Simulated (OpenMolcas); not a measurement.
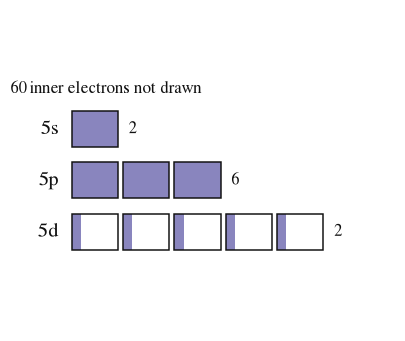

*The outer shells of the leading configuration of the lowest level: a box for each of the 2l + 1 orbitals, shaded by the share of the shell that is filled, with the electron count at the right.*

Hf²⁺: multiconfigurational calculation

System: Hf²⁺.
Method: state-averaged CASSCF, active space 2 electrons in the shell 5d, basis ANO-RCC-VQZP, DKH3 scalar Hamiltonian, spin-orbit coupling by RASSI with atomic mean-field integrals (OpenMolcas).

## The input
```
&GATEWAY
Coord
1

Hf 0.0 0.0 0.0
Basis=ANO-RCC-VQZP
Group=XYZ
NoMove
AngMom=0.0 0.0 0.0
AMFI
&SEWARD
Relativistic=R03O02
&RASSCF
FileOrb=start.orb
Symmetry=1
Spin=3
nActEl=2 0 0
Inactive=15 19
Ras2=5 0
CIRoot=10 10 1
SDav=10
CIMx=300
Iter=120 100
PrWF=0.3
OrbListing=Nothing
MaxOrb=0
Atom
>>> COPY $Project.JobIph JOB001
&RASSCF
FileOrb=start.orb
Symmetry=1
Spin=1
nActEl=2 0 0
Inactive=15 19
Ras2=5 0
CIRoot=15 15 1
SDav=15
CIMx=300
Iter=120 100
PrWF=0.3
OrbListing=Nothing
MaxOrb=0
Atom
CIOnly
>>> COPY $Project.JobIph JOB002
&RASSI
NrOfJobIphs=2 10 14
1 2 3 4 5 6 7 8 9 10
1 2 3 4 5 6 7 8 9 10 11 12 13 14
IphNames
JOB001
JOB002
EJob
SpinOrbit
DIPRint=1.0
SOCoupling=1000.0
Subsets=2
MEES
Property=10
'ANGMOM' 1 'ANGMOM' 2 'ANGMOM' 3 'MLTPL  1' 1 'MLTPL  1' 2 'MLTPL  1' 3
'AMFI' 1 'AMFI' 2 'AMFI' 3 'MLTPL  2' 6
SOProperty=3
'ANGMOM' 1 'ANGMOM' 2 'ANGMOM' 3
```

The file start.orb holds starting orbitals from an earlier step. A driver script formed the levels outside the program, from RASSI's spin-orbit matrix and the active-space energies, averaged over the components of each term or state.

Launched with:
```bash
OMP_NUM_THREADS=1 MOLCAS_MEM=2252 MOLCAS_PROJECT=a pymolcas a.inp > a.log  # once for each step of the input, in one work folder
```

## The program's output (extracts)
```
--- SEWARD ---
Basis set label: HF.ANO-RCC...9S8P6D4F3G2H.

      Electronic valence basis set:
      ------------------
      Associated Effective Charge  72.000000 au
      Associated Actual Charge     72.000000 au
      Nuclear Model: Point charge

      Shell  nPrim  nBasis  Cartesian Spherical Contaminant
         s      24       9        X
         p      21       8        X
         d      15       6                 X
         f      11       4                 X
         g       4       3                 X
         h       2       2                 X
Relativistic=R03O02
                  Relativistic Douglas-Kroll-Hess integrals:
                    - DKH order of Hamiltonian: 3
                    - DKH order of Properties : 2
--- RASSCF ---
Wave function specifications:
      -----------------------------

      Number of closed shell electrons          68
      Number of electrons in active shells       2
      Max number of holes in RAS1 space          0
      Max nr of electrons in RAS3 space          0
      Number of inactive orbitals               34
      Number of active orbitals                  5
      Number of secondary orbitals             101
      Spin quantum number                      1.0
      State symmetry                             1
Orbital specifications:
      -----------------------

      Symmetry species                           1   2
                                                ag  au
      Frozen orbitals                            0   0
      Inactive orbitals                         15  19
      Active orbitals                            5   0
      RAS1 orbitals                              0   0
      RAS2 orbitals                              5   0
      RAS3 orbitals                              0   0
      Secondary orbitals                        46  55
      Deleted orbitals                           0   0
      Number of basis functions                 66  74
      Number of CSFs                            10
      Number of root(s) required                10
      Iter CI   SX   CI       RASSCF       Energy    max ROT     max BLB   max BLB  Level Ln srch  Step   QN
          iter iter root      energy       change     param      element    value   shift minimum  type update
 Nr of preliminary CI iterations:   1
      Total energies have been shifted. Add               -15000.00 au
        1   1   13    0   -75.30435314    0.00E+00   1.74E-01*   1  24 1 -3.81E-01*  0.00   0.00    SX    NO
        2   1   14    0   -75.33112074   -2.68E-02*  4.93E-02   12  34 2 -6.11E-02*  0.00   0.00    SX    NO
        3   1   14    0   -75.33037185    7.49E-04*  3.95E-02   10  32 2  9.03E-02*  0.00   0.00    SX    NO
        4   1   14    0   -75.32767040    2.70E-03*  3.37E-02   12  34 2 -1.19E-01*  0.00   0.00    SX    NO
        5   1   14    0   -75.32233372    5.34E-03*  2.22E-02   14  36 2  1.60E-01*  0.00   0.43    SX   YES
        6   1   14    0   -75.33305603   -1.07E-02*  4.66E-03   12  34 2 -6.44E-02*  0.00   0.71    QN   YES
        7   1    8    0   -75.33513081   -2.07E-03* -7.98E-05   17  23 2  5.59E-04*  0.00   1.00    QN   YES
        8   1    8    0   -75.33513140   -5.94E-07* -1.85E-05   17  23 2  1.08E-04*  0.00   1.22    QN   YES
        9   1    6    0   -75.33513143   -2.35E-08*  7.08E-06    9  24 1 -7.35E-06   0.00   1.00    QN   YES
       10   1    5    0   -75.33513143   -7.28E-11  -1.54E-06   14  43 2 -1.50E-06   0.00   0.87    QN   YES
      Convergence after 10 iterations
       11   1    5    0   -75.33513143    1.64E-11  -1.54E-06    9  24 1  1.48E-07   0.00   0.87    QN   YES
      Natural orbitals and occupation numbers for root  1
      sym 1:   0.802678   0.197322   0.197322   0.802678  -0.000000
      Natural orbitals and occupation numbers for root  2
      sym 1:   0.709955   0.709955   0.290045   0.290045  -0.000000
      Natural orbitals and occupation numbers for root  3
      sym 1:   0.736843  -0.000000   0.263157   0.736843   0.263157
::    RASSCF root number  1 Total energy: -15075.34810102
::    RASSCF root number  2 Total energy: -15075.34810102
::    RASSCF root number  3 Total energy: -15075.34810102
::    RASSCF root number  4 Total energy: -15075.34810102
::    RASSCF root number  5 Total energy: -15075.34810102
::    RASSCF root number  6 Total energy: -15075.34810102
::    RASSCF root number  7 Total energy: -15075.34810102
::    RASSCF root number  8 Total energy: -15075.30486905
::    RASSCF root number  9 Total energy: -15075.30486905
::    RASSCF root number 10 Total energy: -15075.30486905
--- RASSCF ---
Wave function specifications:
      -----------------------------

      Number of closed shell electrons          68
      Number of electrons in active shells       2
      Max number of holes in RAS1 space          0
      Max nr of electrons in RAS3 space          0
      Number of inactive orbitals               34
      Number of active orbitals                  5
      Number of secondary orbitals             101
      Spin quantum number                      0.0
      State symmetry                             1
Orbital specifications:
      -----------------------

      Symmetry species                           1   2
                                                ag  au
      Frozen orbitals                            0   0
      Inactive orbitals                         15  19
      Active orbitals                            5   0
      RAS1 orbitals                              0   0
      RAS2 orbitals                              5   0
      RAS3 orbitals                              0   0
      Secondary orbitals                        46  55
      Deleted orbitals                           0   0
      Number of basis functions                 66  74
      Number of CSFs                            15
      Number of root(s) required                15
      Iter CI   SX   CI       RASSCF       Energy    max ROT     max BLB   max BLB  Level Ln srch  Step   QN
          iter iter root      energy       change     param      element    value   shift minimum  type update
 Nr of preliminary CI iterations:   1
        1   1    0    0-15075.29148702    0.00E+00   0.00E+00   20  29 1 -3.53E-03*  0.00   0.00    SX    NO
      Natural orbitals and occupation numbers for root  1
      sym 1:   0.459673   0.571429   0.002449   0.395021   0.571429
      Natural orbitals and occupation numbers for root  2
      sym 1:   0.463630   0.003149   0.571429   0.390364   0.571429
      Natural orbitals and occupation numbers for root  3
      sym 1:   0.301645   0.571429   0.524800   0.571429   0.030698
::    RASSCF root number  1 Total energy: -15075.31069152
::    RASSCF root number  2 Total energy: -15075.31069152
::    RASSCF root number  3 Total energy: -15075.31069152
::    RASSCF root number  4 Total energy: -15075.31069152
::    RASSCF root number  5 Total energy: -15075.31069152
::    RASSCF root number  6 Total energy: -15075.29051661
::    RASSCF root number  7 Total energy: -15075.29051661
::    RASSCF root number  8 Total energy: -15075.29051661
::    RASSCF root number  9 Total energy: -15075.29051661
::    RASSCF root number 10 Total energy: -15075.29051661
::    RASSCF root number 11 Total energy: -15075.29051661
::    RASSCF root number 12 Total energy: -15075.29051661
::    RASSCF root number 13 Total energy: -15075.29051661
::    RASSCF root number 14 Total energy: -15075.29051661
::    RASSCF root number 15 Total energy: -15075.20419820
--- RASSI ---
SPIN-FREE ENERGIES:
  (Shifted by EMIN (a.u.) =     -15075.3481010170)

 SF State       Relative EMIN(au)   Rel lowest level(eV)    D:o, cm**(-1)      L_eff

     1             0.0000000000        0.0000000000              0.0000         3.0
     2             0.0000000000        0.0000000000              0.0000         3.0
     3             0.0000000000        0.0000000000              0.0000         3.0
     4             0.0000000000        0.0000000000              0.0000         3.0
     5             0.0000000000        0.0000000000              0.0000         3.0
     6             0.0000000000        0.0000000000              0.0000         3.0
     7             0.0000000000        0.0000000000              0.0000         3.0
    11             0.0374094946        1.0179642057           8210.4350         2.0
    12             0.0374094946        1.0179642057           8210.4350         2.0
    13             0.0374094946        1.0179642057           8210.4350         2.0
    14             0.0374094946        1.0179642057           8210.4350         2.0
    15             0.0374094946        1.0179642057           8210.4350         2.0
    10             0.0432319653        1.1764017051           9488.3196         1.0
     8             0.0432319653        1.1764017051           9488.3196         1.0
     9             0.0432319653        1.1764017051           9488.3196         1.0
    16             0.0575844117        1.5669516673          12638.3175         4.0
    17             0.0575844117        1.5669516673          12638.3175         4.0
    18             0.0575844117        1.5669516673          12638.3175         4.0
    19             0.0575844117        1.5669516673          12638.3175         4.0
    20             0.0575844117        1.5669516673          12638.3175         4.0
    21             0.0575844117        1.5669516673          12638.3175         4.0
    22             0.0575844117        1.5669516673          12638.3175         4.0
    23             0.0575844117        1.5669516673          12638.3175         4.0
    24             0.0575844117        1.5669516673          12638.3175         4.0
     Dipole printing threshold changed to   1.00000000E+00
Eigenvalues of complex Hamiltonian:
   -----------------------------------
  (Shifted by EMIN (a.u.) =     -15075.3481010170)

 SO State       Relative EMIN(au)   Rel lowest level(eV)    D:o, cm**(-1)     J-value

     1            -0.0182324711        0.0000000000              0.0000         1.8
     2            -0.0182324711        0.0000000000              0.0000         1.6
     3            -0.0182324711        0.0000000000              0.0000         1.8
     4            -0.0182324711        0.0000000000              0.0000         1.4
     5            -0.0182324711        0.0000000000              0.0000         1.1
     6            -0.0038839583        0.3904429235           3149.1346         2.8
     7            -0.0038839583        0.3904429235           3149.1346         2.7
     8            -0.0038839583        0.3904429235           3149.1346         2.5
     9            -0.0038839583        0.3904429235           3149.1346         2.3
    10            -0.0038839583        0.3904429235           3149.1346         1.8
    11            -0.0038839583        0.3904429235           3149.1346         2.5
    12            -0.0038839583        0.3904429235           3149.1346         2.0
    13             0.0103737622        0.7784152624           6278.3425         3.2
    14             0.0103737622        0.7784152624           6278.3425         3.8
    15             0.0103737622        0.7784152624           6278.3425         3.1
    16             0.0103737622        0.7784152624           6278.3425         1.9
    17             0.0103737622        0.7784152624           6278.3425         3.5
    18             0.0103737622        0.7784152624           6278.3425         3.8
    19             0.0103737622        0.7784152624           6278.3425         2.1
    20             0.0103737622        0.7784152624           6278.3425         3.4
    21             0.0103737622        0.7784152624           6278.3425         3.4
    22             0.0320451112        1.3681227116          11034.6538         1.3
    23             0.0320451112        1.3681227116          11034.6538         1.1
    24             0.0320451112        1.3681227116          11034.6538         1.7
    25             0.0320451112        1.3681227117          11034.6538         1.8
    26             0.0320451112        1.3681227117          11034.6538         1.8
    27             0.0354640487        1.4611567397          11785.0239         0.0
    28             0.0393480070        1.5668446286          12637.4542         1.0
    29             0.0393480070        1.5668446286          12637.4542         0.6
    30             0.0393480070        1.5668446286          12637.4542         0.6
    31             0.0551769448        1.9975719696          16111.5045         1.6
    32             0.0551769448        1.9975719696          16111.5045         1.4
    33             0.0551769448        1.9975719696          16111.5045         1.2
    34             0.0551769448        1.9975719695          16111.5045         1.8
    35             0.0551769448        1.9975719695          16111.5045         1.8
    36             0.0588625243        2.0978616963          16920.3957         3.8
    37             0.0588625243        2.0978616963          16920.3957         3.8
    38             0.0588625243        2.0978616963          16920.3957         3.4
    39             0.0588625243        2.0978616963          16920.3957         3.3
    40             0.0588625243        2.0978616963          16920.3957         2.9
    41             0.0588625243        2.0978616963          16920.3957         3.0
Weights of the five most important spin-orbit-free states for each spin-orbit state.

 SO State  Total energy (au)           Spin-free states, spin, and weights
 -------------------------------------------------------------------------------------------------------
    1        -0.018232       6 1.0  0.3416    7 1.0  0.3315    4 1.0  0.1521    5 1.0  0.0755    2 1.0  0.0323
    2        -0.018232       2 1.0  0.3323    5 1.0  0.1654    1 1.0  0.1650    3 1.0  0.1600    4 1.0  0.1124
    3        -0.018232       7 1.0  0.3334    6 1.0  0.2938    5 1.0  0.1592    4 1.0  0.0771    3 1.0  0.0552
    4        -0.018232       1 1.0  0.3282    2 1.0  0.2243    3 1.0  0.2124    4 1.0  0.1023    5 1.0  0.0675
    5        -0.018232       3 1.0  0.2457    4 1.0  0.2352    5 1.0  0.2115    1 1.0  0.1691    2 1.0  0.0630
    6        -0.003884       7 1.0  0.7266    4 1.0  0.1274    5 1.0  0.1209    6 1.0  0.0171    1 1.0  0.0035
    7        -0.003884       6 1.0  0.6408    4 1.0  0.1357    5 1.0  0.1216    3 1.0  0.0455    7 1.0  0.0268
    8        -0.003884       1 1.0  0.3882    5 1.0  0.1929    3 1.0  0.1657    4 1.0  0.1624    2 1.0  0.0479
    9        -0.003884       5 1.0  0.3111    2 1.0  0.1914    1 1.0  0.1438    3 1.0  0.1298    7 1.0  0.0828
   10        -0.003884       1 1.0  0.2871    5 1.0  0.2198    4 1.0  0.1970    2 1.0  0.1154    3 1.0  0.1033
   11        -0.003884       4 1.0  0.3031    6 1.0  0.1688    3 1.0  0.1594    2 1.0  0.1451    7 1.0  0.1059
   12        -0.003884       2 1.0  0.4728    3 1.0  0.3934    1 1.0  0.0879    6 1.0  0.0264    4 1.0  0.0160
```

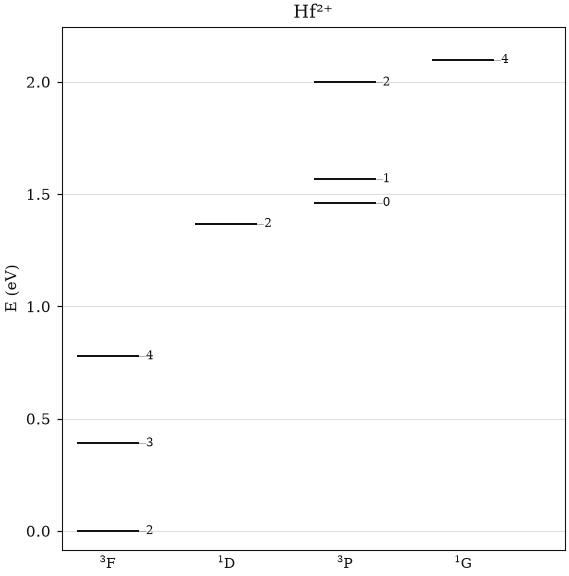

*Level diagram of Hf III (Hf²⁺).*

The lowest level is 5d² ³F₂. The first excited level, 5d² ³F₃, lies at 0.390 eV. The ground term spreads over 0.778 eV in the order J = 2, 3, 4, a normal multiplet. All levels drawn have even parity, so no electric dipole line joins them. The leading LS term holds 90 % of a level on average, 95 % of the ground level. The ground level has g = 0.683. Spin-orbit coupling puts the ground level 0.496 eV below the lowest spin-free term.

```
Configuration  Level  E (eV)  Landé g
          5d²    ³F₂       0    0.683
          5d²    ³F₃  0.3904    1.084
          5d²    ³F₄  0.7784    1.244
          5d²    ¹D₂   1.368    1.159
          5d²    ³P₀   1.461        –
          5d²    ³P₁   1.567    1.501
          5d²    ³P₂   1.998    1.325
          5d²    ¹G₄   2.098    1.007
```

## Summary

- outcome: converged
- lowest level: 5d² ³F₂
- first excited level: 5d² ³F₃, 3,149 cm⁻¹
- energy of the lowest spin-free term: −15075.34810 hartree
- energy of the lowest spin-orbit level: −15075.36633 hartree
- largest spread among components of a term: 0.0 cm⁻¹
- hardware: 1 thread of Arm Neoverse V1, 24 GiB of memory available, shared host
- wall time: 12 s

## Notes

Without dynamic correlation the splittings between terms come out too large, often by 20 to 50 %. To bear in mind: only configurations of the active space are included; spin-free states above about 32,000 cm⁻¹ are left out of the spin-orbit step.
